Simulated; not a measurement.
# SiC (singlet): the correlation ladder at distance Si1–C2 = 5.643 Å, cc-pVDZ, part 2 of 2

Gaussian basis; cc-pVDZ, core rule «outside noble gas», up to 6 orbitals frozen.

## 7. CCSDTQ on RHF

File in.yaml:

```yaml
crystal:
  periodic: [false, false, false]
  atoms:
    - {symbol: Si, position_ang: [0.000000, 0.000000, 0.000000]}
    - {symbol: C, position_ang: [0.000000, 0.000000, 5.643000]}
basis:
  gaussian: {orbitals: cc-pVDZ}
magnetization: {spin_polarized: false}
correlation: {method: ccsdtq, electrons: outside_noble_gas}
```

Launch:

```console
$ dft run in.yaml --threads 1 --pin off --events-out ev --progress --plain --max-ram 2393MiB
```

Log:

```text
Functional definition: HF
  name "HF"
  cite "Fock, Z. Phys. 61, 126 (1930) doi:10.1007/BF01340294"
  parent pbe
  exchange = exact_x
  correlation = 0
530 factors; integrals over basis functions are off by at most 1.4e-7 eV
mean field evaluation 1: about -8854.7598 eV, gradient 3.7e1 eV
mean field evaluation 2: about -8854.7598 eV, gradient 3.7e1 eV
mean field evaluation 4: about -8847.4222 eV, gradient 4.1e1 eV
mean field evaluation 8: about -8879.9804 eV, gradient 1.0e1 eV
mean field evaluation 16: about -8854.7606 eV, gradient 3.7e1 eV
mean field evaluation 32: about -8881.3465 eV, gradient 1.1e-4 eV
mean field evaluation 64: about -8881.3294 eV, gradient 2.1e-1 eV
mean field evaluation 96: about -8881.3222 eV, gradient 1.5e-1 eV
mean field evaluation 128: about -8881.3467 eV, gradient 6.1e-2 eV
mean field evaluation 160: about -8881.3269 eV, gradient 2.2e-1 eV
mean field evaluation 192: about -8881.3275 eV, gradient 2.0e-1 eV
mean field evaluation 224: about -8881.3278 eV, gradient 1.9e-4 eV
mean field evaluation 256: about -8881.2556 eV, gradient 3.8e0 eV
mean field evaluation 288: about -8881.3278 eV, gradient 4.0e-3 eV
mean field evaluation 320: about -8881.3200 eV, gradient 5.4e-1 eV
mean field evaluation 352: about -8881.3465 eV, gradient 6.2e-2 eV
mean field evaluation 384: about -8865.3400 eV, gradient 6.7e-1 eV
mean field evaluation 416: about -8865.3170 eV, gradient 1.7e-2 eV
mean field evaluation 448: about -8861.1280 eV, gradient 2.5e-2 eV
mean field evaluation 480: about -8860.9405 eV, gradient 5.9e-4 eV
mean field evaluation 512: about -8860.9671 eV, gradient 1.9e-1 eV
mean field evaluation 544: about -8881.3465 eV, gradient 7.4e-2 eV
mean field evaluation 576: about -8881.3214 eV, gradient 3.1e-2 eV
mean field evaluation 608: about -8881.3490 eV, gradient 7.2e-2 eV
mean field evaluation 640: about -8881.3047 eV, gradient 3.2e-2 eV
mean field -8881.34693325 eV, -326.3834798037 hartree, gradient 1.7e-6 eV, S^2 0.000000; 21 other end points of the search recorded, 0 dependent functions left out; unrestricted orbitals would lower it
determinant -8881.34693325 eV, -326.3834798037 hartree, with singles and doubles -8886.42996113 eV, -326.5702776329 hartree
determinant -8881.34653594 eV, -326.3834652030 hartree, with singles and doubles -8886.42336888 eV, -326.5700353722 hartree
determinant -8881.32776849 eV, -326.3827755117 hartree, with singles and doubles -8886.40708459 eV, -326.5694369355 hartree
determinant -8881.32094460 eV, -326.3825247386 hartree, with singles and doubles -8886.40340322 eV, -326.5693016479 hartree
determinant -8881.30435134 eV, -326.3819149473 hartree, with singles and doubles -8886.39592865 eV, -326.5690269622 hartree
determinant -8881.34693325 eV, -326.3834798037 hartree, with singles and doubles -8886.45966783 eV, -326.5713693340 hartree
determinant -8881.34653594 eV, -326.3834652030 hartree, with singles and doubles -8886.45961243 eV, -326.5713672980 hartree
determinant -8881.32776849 eV, -326.3827755117 hartree, with singles and doubles -8886.45132500 eV, -326.5710627408 hartree
determinant -8881.32094460 eV, -326.3825247386 hartree, with singles and doubles -8886.44842615 eV, -326.5709562101 hartree
determinant -8881.30435134 eV, -326.3819149473 hartree, with singles and doubles -8886.44202250 eV, -326.5707208803 hartree
unrestricted determinant -8884.51100776 eV, -326.4997573972 hartree, S^2 2.0432
6 core orbitals not correlated: weight in the atoms' cores, before any rotation towards them, 1.000 or more for the frozen orbitals, at most 0.000 for the correlated occupied ones
[... 1 line left out ...]
second order -3.28015983 eV of doubles, -0.00000000 eV of singles
[... 336 lines left out ...]
the amplitudes didn't converge, or were refused; trying again from the screening CCSD amplitudes
[... 324 lines left out ...]
Error: not converged in 300 cycles: update norm 1.053e1, energy change 2.465e-4 eV, smallest ratio of the change in the update to the step in singles and doubles: 7.7e-4
```

It took 17 min on 1 thread of Arm Neoverse V2, shared host; peak memory 0.3 GiB.

The run did not converge; it gives no energy for the table.

## 8. CASSCF and MRCISD+Q, 2 electrons in 2 orbitals

in.yaml: that of step 7 with these lines changed.

```diff
@@ -7,3 +7,2 @@
   gaussian: {orbitals: cc-pVDZ}
-magnetization: {spin_polarized: false}
-correlation: {method: ccsdtq, electrons: outside_noble_gas}
+correlation: {method: fic_mrcisd_q, electrons: outside_noble_gas, active_space: {window: {electrons: 2, orbitals: 2}}}
```

Same command.

Log, shortened:

```text
Functional definition: HF
  name "HF"
  cite "Fock, Z. Phys. 61, 126 (1930) doi:10.1007/BF01340294"
  parent pbe
[...]
318 factors; integrals over basis functions are off by at most 1.9e-4 eV
[...]
mean field -8881.34692566 eV, -326.3834795247 hartree, gradient 1.8e-6 eV, S^2 0.000000; 20 other end points of the search recorded, 0 dependent functions left out; unrestricted orbitals would lower it
reference -8881.34692566 eV, -326.3834795247 hartree; 10, 10 occupied and 22, 22 virtual orbitals, 318 factors
state -8882.12048460 eV, -326.4119072917 hartree
contracted CI cycle   1: correlation 0.00000000 eV, 0.0000000000 hartree, residual 1.32e1 eV
contracted CI cycle   2: correlation -3.84954888 eV, -0.1414683121 hartree, residual 2.36e0 eV
contracted CI cycle   3: correlation -4.00362919 eV, -0.1471306588 hartree, residual 6.91e-1 eV
[...]
contracted CI cycle  12: correlation -3.95027383 eV, -0.1451698857 hartree, residual 2.21e-2 eV
contracted CI cycle  13: correlation -3.95029448 eV, -0.1451706445 hartree, residual 1.96e-2 eV
contracted CI cycle  14: correlation -3.95031174 eV, -0.1451712790 hartree, residual 2.15e-2 eV
contracted CI cycle  15: correlation -3.95032726 eV, -0.1451718493 hartree, residual 1.40e-2 eV
contracted CI cycle  16: correlation -3.95033287 eV, -0.1451720555 hartree, residual 7.27e-3 eV
contracted CI cycle  17: correlation -3.95033402 eV, -0.1451720976 hartree, residual 3.32e-3 eV
contracted CI cycle  18: correlation -3.95033428 eV, -0.1451721073 hartree, residual 1.46e-3 eV
contracted CI cycle  19: correlation -3.95033434 eV, -0.1451721093 hartree, residual 8.29e-4 eV
state -8881.88063337 eV, -326.4030929213 hartree; corrected -8886.52125413 eV, -326.5736325890 hartree
state -8882.12048460 eV, -326.4119072917 hartree; corrected -8886.68588806 eV, -326.5796827743 hartree
[...]
Total energy: -8886.68588806 eV, -326.5796827743 hartree
```

Run time: 3.4 s. Hardware: 1 thread of Arm Neoverse V2, shared host.

From the report: 2 determinants; active occupations 1.00, 1.00.

## 9. CASSCF and NEVPT2, 2 electrons in 2 orbitals

File in.yaml:

```yaml
crystal:
  periodic: [false, false, false]
  atoms:
    - {symbol: Si, position_ang: [0.000000, 0.000000, 0.000000]}
    - {symbol: C, position_ang: [0.000000, 0.000000, 5.643000]}
basis:
  gaussian: {orbitals: cc-pVDZ}
correlation: {method: sc_nevpt2, electrons: outside_noble_gas, active_space: {window: {electrons: 2, orbitals: 2}}}
```

Launched as before.

Log, shortened:

```text
Functional definition: HF
  name "HF"
  cite "Fock, Z. Phys. 61, 126 (1930) doi:10.1007/BF01340294"
  parent pbe
[...]
318 factors; integrals over basis functions are off by at most 1.9e-4 eV
[...]
mean field -8881.34692566 eV, -326.3834795247 hartree, gradient 1.8e-6 eV, S^2 0.000000; 20 other end points of the search recorded, 0 dependent functions left out; unrestricted orbitals would lower it
reference -8881.34692566 eV, -326.3834795247 hartree; 10, 10 occupied and 22, 22 virtual orbitals, 318 factors
state -8882.12048460 eV, -326.4119072917 hartree
state -8882.12048460 eV, -326.4119072917 hartree; corrected -8885.27345413 eV, -326.5277767846 hartree
state -8881.88113565 eV, -326.4031113800 hartree
state -8881.88113565 eV, -326.4031113800 hartree; corrected -8885.14236886 eV, -326.5229594899 hartree
state -8882.12048460 eV, -326.4119072917 hartree; corrected -8885.27345413 eV, -326.5277767846 hartree
state -8881.88063337 eV, -326.4030929213 hartree
state -8881.88063337 eV, -326.4030929213 hartree; corrected -8884.72707925 eV, -326.5076978782 hartree
state -8882.12048460 eV, -326.4119072917 hartree; corrected -8885.27345413 eV, -326.5277767846 hartree
[...]
Total energy: -8885.27345413 eV, -326.5277767846 hartree
```

It took 3.1 s on 1 thread of Arm Neoverse V2, shared host.

From the report: 2 determinants; active occupations 1.00, 1.00.

## 10. CASSCF and MRCISD+Q, 8 electrons in 8 orbitals

File in.yaml:

```yaml
crystal:
  periodic: [false, false, false]
  atoms:
    - {symbol: Si, position_ang: [0.000000, 0.000000, 0.000000]}
    - {symbol: C, position_ang: [0.000000, 0.000000, 5.643000]}
basis:
  gaussian: {orbitals: cc-pVDZ}
correlation: {method: fic_mrcisd_q, electrons: outside_noble_gas, active_space: {window: {electrons: 8, orbitals: 8}, shells: [{species: C, l: s, shell: 2}, {species: C, l: p, shell: 2}, {species: Si, l: s, shell: 3}, {species: Si, l: p, shell: 3}]}}
```

The command is unchanged.

Log, shortened:

```text
Functional definition: HF
  name "HF"
  cite "Fock, Z. Phys. 61, 126 (1930) doi:10.1007/BF01340294"
  parent pbe
[...]
530 factors; integrals over basis functions are off by at most 1.4e-7 eV
[...]
mean field -8881.34693325 eV, -326.3834798037 hartree, gradient 1.7e-6 eV, S^2 0.000000; 20 other end points of the search recorded, 0 dependent functions left out; unrestricted orbitals would lower it
reference -8881.34693325 eV, -326.3834798037 hartree; 10, 10 occupied and 22, 22 virtual orbitals, 530 factors
state -8886.17847285 eV, -326.5610356092 hartree
contracted CI cycle   1: correlation 0.00000000 eV, 0.0000000000 hartree, residual 1.15e1 eV
contracted CI cycle   2: correlation -2.86896379 eV, -0.1054324747 hartree, residual 1.88e0 eV
contracted CI cycle   3: correlation -2.94331994 eV, -0.1081650129 hartree, residual 2.67e-1 eV
contracted CI cycle   4: correlation -2.94513716 eV, -0.1082317942 hartree, residual 5.99e-2 eV
contracted CI cycle   5: correlation -2.94523357 eV, -0.1082353372 hartree, residual 1.32e-2 eV
contracted CI cycle   6: correlation -2.94523737 eV, -0.1082354771 hartree, residual 2.95e-3 eV
contracted CI cycle   7: correlation -2.94523758 eV, -0.1082354847 hartree, residual 8.86e-4 eV
state -8886.17847285 eV, -326.5610356092 hartree; corrected -8889.34219450 eV, -326.6773002354 hartree
Total energy: -8889.34219450 eV, -326.6773002354 hartree
Checks for a lower state left out: starts, orbital_swaps
```

It took 5 s on 1 thread of Arm Neoverse V2, shared host.

From the report: 1,216 determinants; active occupations 1.96, 1.95, 1.00, 1.00, 1.00, 1.00, 0.05, 0.04.

## 11. CASSCF and NEVPT2, 8 electrons in 8 orbitals

File in.yaml:

```yaml
crystal:
  periodic: [false, false, false]
  atoms:
    - {symbol: Si, position_ang: [0.000000, 0.000000, 0.000000]}
    - {symbol: C, position_ang: [0.000000, 0.000000, 5.643000]}
basis:
  gaussian: {orbitals: cc-pVDZ}
correlation: {method: sc_nevpt2, electrons: outside_noble_gas, active_space: {window: {electrons: 8, orbitals: 8}, shells: [{species: C, l: s, shell: 2}, {species: C, l: p, shell: 2}, {species: Si, l: s, shell: 3}, {species: Si, l: p, shell: 3}]}}
```

Launched as before.

Log, shortened:

```text
Functional definition: HF
  name "HF"
  cite "Fock, Z. Phys. 61, 126 (1930) doi:10.1007/BF01340294"
  parent pbe
[...]
530 factors; integrals over basis functions are off by at most 1.4e-7 eV
[...]
mean field -8881.34693325 eV, -326.3834798037 hartree, gradient 1.7e-6 eV, S^2 0.000000; 20 other end points of the search recorded, 0 dependent functions left out; unrestricted orbitals would lower it
reference -8881.34693325 eV, -326.3834798037 hartree; 10, 10 occupied and 22, 22 virtual orbitals, 530 factors
state -8886.17847285 eV, -326.5610356092 hartree
state -8886.17847285 eV, -326.5610356092 hartree; corrected -8888.46493717 eV, -326.6450616231 hartree
Total energy: -8888.46493717 eV, -326.6450616231 hartree
Checks for a lower state left out: starts, orbital_swaps
```

Run time: 4.3 s. Hardware: 1 thread of Arm Neoverse V2, shared host.

From the report: 1,216 determinants; active occupations 1.96, 1.95, 1.00, 1.00, 1.00, 1.00, 0.05, 0.04.

## 12. Natural occupations

Natural occupations of the CASSCF valence state about the gap (report; correlated orbitals 1 to 8): 1.960, 1.955, 1.002, 1.000, 1.000, 0.998, 0.045, 0.040. The count of effectively unpaired electrons, Σ n²(2 − n)², is 4.03; a single determinant of this spin has 0.

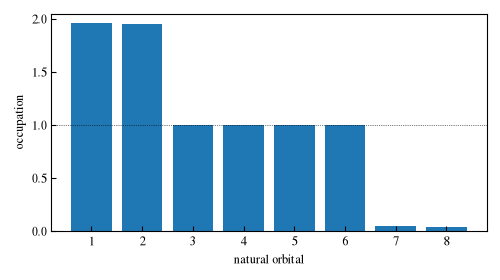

Natural occupations of the CASSCF valence state.

## 13. All levels against the top one

No level here is safe as a reference; UCCSDT(Q) serves as a yardstick only. Rows without a time come out of other runs: HF, MP2 and CCSD of CCSD(T), CCSDT of CCSDT(Q), CASSCF and MRCISD of the multireference runs. The times of UCCSD(T) include forces.

Differences are taken before rounding.

```tsv
method	energy from the lowest UHF (kcal/mol)	from UCCSDT(Q) (kcal/mol)	time
UHF	0.00	+87.63	
UMP2	-60.71	+26.92	
UCCSD	-85.93	+1.69	
UCCSD(T)	-87.14	+0.48	11 s
UCCSDT	-87.59	+0.04	
UCCSDT(Q)	-87.63	0	31 s
CASSCF pair	78.34	+165.97	
NEVPT2 pair	5.63	+93.26	3.1 s
MRCISD pair	-14.53	+73.10	
MRCISD+Q pair	-26.94	+60.69	3.4 s
CASSCF valence	-15.24	+72.39	
NEVPT2 valence	-67.97	+19.66	4.3 s
MRCISD valence	-83.16	+4.47	
MRCISD+Q valence	-88.20	-0.57	5 s
```

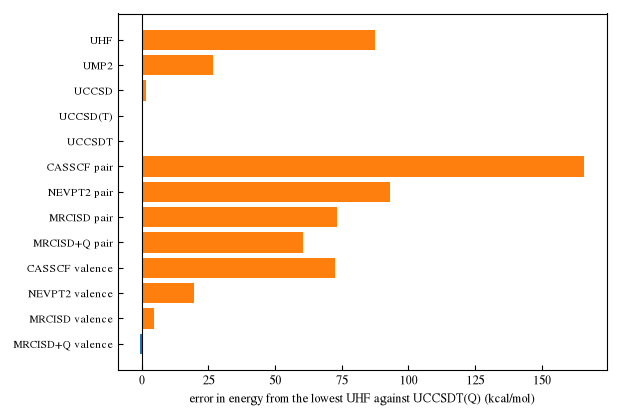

How far each level lands from UCCSDT(Q).

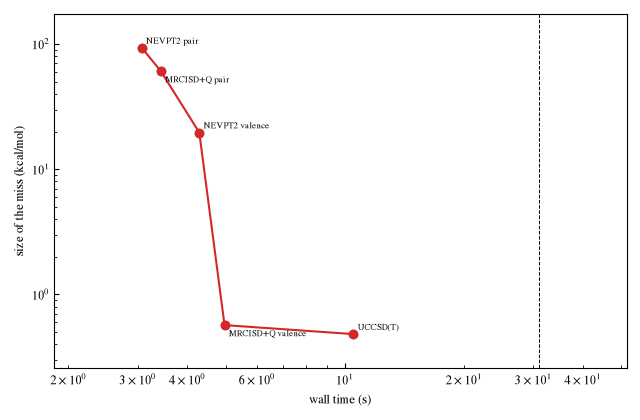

Accuracy for the time spent; red marks the levels that beat every quicker one drawn (of those quicker than the yardstick), and the dashed line is the time of UCCSDT(Q). Times are from a shared host.

Not comparable, so not listed: CISD (they don't share determinant, frozen orbitals or solution with the rows shown, or repeat one).

## 14. Summary of results

What follows sums up all 2 parts.

```
                      quantity            value
UCCSDT(Q) below the UHF energy       -3.7998 eV
           UMP2 from UCCSDT(Q)  +26.92 kcal/mol
       UCCSD(T) from UCCSDT(Q)   +0.48 kcal/mol
    NEVPT2 pair from UCCSDT(Q)  +93.26 kcal/mol
  MRCISD+Q pair from UCCSDT(Q)  +60.69 kcal/mol
 NEVPT2 valence from UCCSDT(Q)  +19.66 kcal/mol
effectively unpaired electrons             4.03
```

UCCSD(T) misses by +0.48 kcal/mol, 0.6 % of the correlation energy. With 4.0 effectively unpaired electrons against 0 the state is strongly multireference. Warnings: restricted reference is unstable; spin contamination.
